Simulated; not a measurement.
# What the image correction does: V_O(1) in CaWO₄

An O vacancy (V_O(1)) in CaWO₄ (C2/c), in a supercell of 96 atoms. The total energies were computed with HSE06, at geometries from PBEsol. The number in brackets tells inequivalent sites apart, in the order of the run's input. The same total energies are turned into formation energies twice: with the image charges screened by the host's static dielectric constant, and with the electronic dielectric constant.

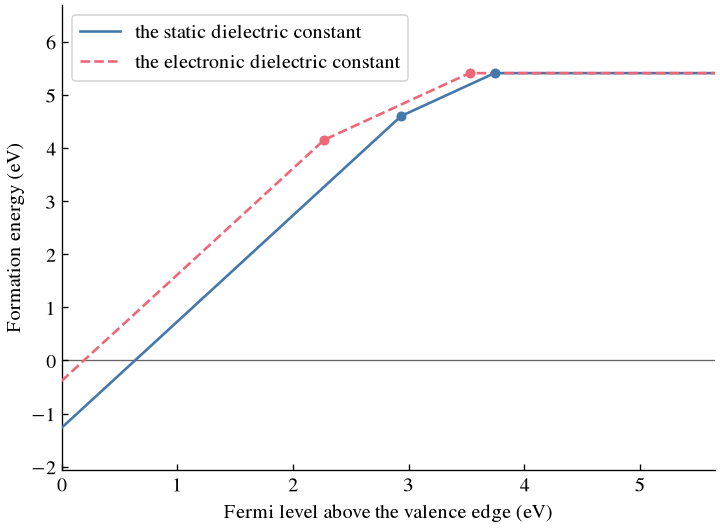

| charge state | static dielectric constant (eV) | the electronic dielectric constant (eV) | difference (eV) |
| --- | --- | --- | --- |
| +2 | −1.27 | −0.39 | 0.88 |
| +1 | 1.67 | 1.88 | 0.22 |
| 0 | 5.41 | 5.41 | 0.00 |

The ions were relaxed, so their share of the screening is missing; the state +2 shifts up by 0.88 eV, while the neutral one stays. ε(+2/+1) moves from 2.94 to 2.27 eV above the valence edge. Energies are for the Fermi level at the valence edge, with pure elements as references. Charge state −1 is left out, since by one of the two corrections a carrier would sit in a band there.

Measured cost of this study's runs, whether or not they are used above, on shared hosts:

| run | level | formula | atoms | charge | k-mesh | cutoff | hardware | wall time |
| --- | --- | --- | --- | --- | --- | --- | --- | --- |
| SCF and fields at the nuclei, from a saved state | HSE06, spin-polarised | Ca16W16O63 | 95 | -1 | 1×1×1 | 420 eV | 1 × NVIDIA GB200 with 32 threads of Arm Neoverse V2 | 23 s |
| SCF, from a saved state | HSE06 | Ca16W16O63 | 95 | 0 | 1×1×1 | 420 eV | 1 × NVIDIA GB200 with 32 threads of Arm Neoverse V2 | 9.5 s |
| SCF and fields at the nuclei, from a saved state | HSE06, spin-polarised | Ca16W16O63 | 95 | +1 | 1×1×1 | 420 eV | 1 × NVIDIA GB200 with 32 threads of Arm Neoverse V2 | 22 s |
| SCF, from a saved state | HSE06 | Ca16W16O63 | 95 | +2 | 1×1×1 | 420 eV | 1 × NVIDIA GB200 with 32 threads of Arm Neoverse V2 | 9.9 s |
| SCF | HSE06 | Ca16W16O63 | 95 | 0 | 1×1×1 | 420 eV | 1 × NVIDIA GB200 with 32 threads of Arm Neoverse V2 | 8.8 s |
| SCF and bands | HSE06 | CaWO4 | 24 | 0 | 1×2×2 | 420 eV | 1 × NVIDIA GB200 with 32 threads of Arm Neoverse V2 | 5.5 min |
| place-levels (post-processing) | HSE06 | Ca16W16O63 | 95 | 0 | – | – | 32 threads of Arm Neoverse V2 | 0.28 s |
| place-levels (post-processing) (altered settings) | HSE06 | Ca16W16O63 | 95 | 0 | – | – | 32 threads of Arm Neoverse V2 | 0.25 s |

Each time is that of one step. Some steps read the files of earlier runs, which need not all be listed here.
